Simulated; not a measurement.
**CHB₂S (charge +1): single-point calculation**

- system: CHB₂S, charge +1
- method: RKS PBE-D4/def2-TZVPP

The geometry is a minimum found at another level. The geometry comes from this level: PBE0-D4/def2-TZVP.

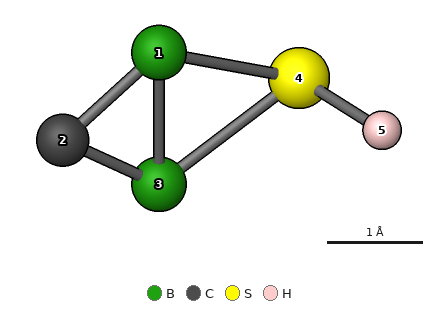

The input geometry (ball-and-stick view, seen at a tilt; atoms are numbered from 1 in the order of the input).

## Key numbers

```tsv
quantity	value
outcome	converged
total energy	−13221.0896 eV
mean-field energy	−13220.9897 eV
dispersion energy	−0.0999 eV
SCF solution under orbital rotations	stable
hardware	2 threads of Arm Neoverse V2, 95 GiB of memory available, shared host
wall time	1.3 s (CPU time 2.4 s)
peak memory	0.14 GiB
```

## Input
```yaml
crystal:
  periodic: [false, false, false]
  atoms:
    - {symbol: B, position_ang: [0.617303, 0.192071, 0.750667]}
    - {symbol: C, position_ang: [0.779944, -1.166226, 0.852097]}
    - {symbol: B, position_ang: [-0.280021, -0.950201, 0.008585]}
    - {symbol: S, position_ang: [-0.857092, 0.811799, -0.213098]}
    - {symbol: H, position_ang: [-0.260133, 1.112557, -1.398251]}
basis:
  gaussian: {orbitals: def2-TZVPP}
total_charge: 1
hamiltonian: {xc: pbe, dispersion: d4}
```

Launch command:
```bash
dft run in.yaml --threads 2 --pin off --events-out ev --progress --plain --max-ram 4352MiB
```

## Output
```
Functional definition: PBE
  name "PBE"
  cite "Perdew, Burke & Ernzerhof, Phys. Rev. Lett. 77, 3865 (1996) doi:10.1103/PhysRevLett.77.3865"
  parent pbe
  parameter kappa = 0.804
  parameter beta = 0.06672455060314922
  exchange = pbe_x(kappa = kappa, mu = beta*pi^2/3)
  correlation = pbe_c(beta = beta)
861 factors; their error is unknown
mean field evaluation 1: about -13199.0062 eV, gradient 9.3e1 eV
mean field evaluation 2: about -13072.5695 eV, gradient 1.7e2 eV
mean field evaluation 4: about -13218.7584 eV, gradient 3.0e1 eV
mean field evaluation 8: about -13220.9945 eV, gradient 7.7e-1 eV
mean field evaluation 16: about -13220.9896 eV, gradient 1.0e-3 eV
mean field -13220.98964313 eV, -485.8624078766 hartree, gradient 5.1e-5 eV, S^2 0.000000; 0 other end points of the search recorded, 0 dependent functions left out
reference -13220.98968119 eV, -485.8624092752 hartree; 16, 16 occupied and 133, 133 virtual orbitals, 861 factors
Total energy: -13221.08956038 eV, -485.8660797677 hartree
```
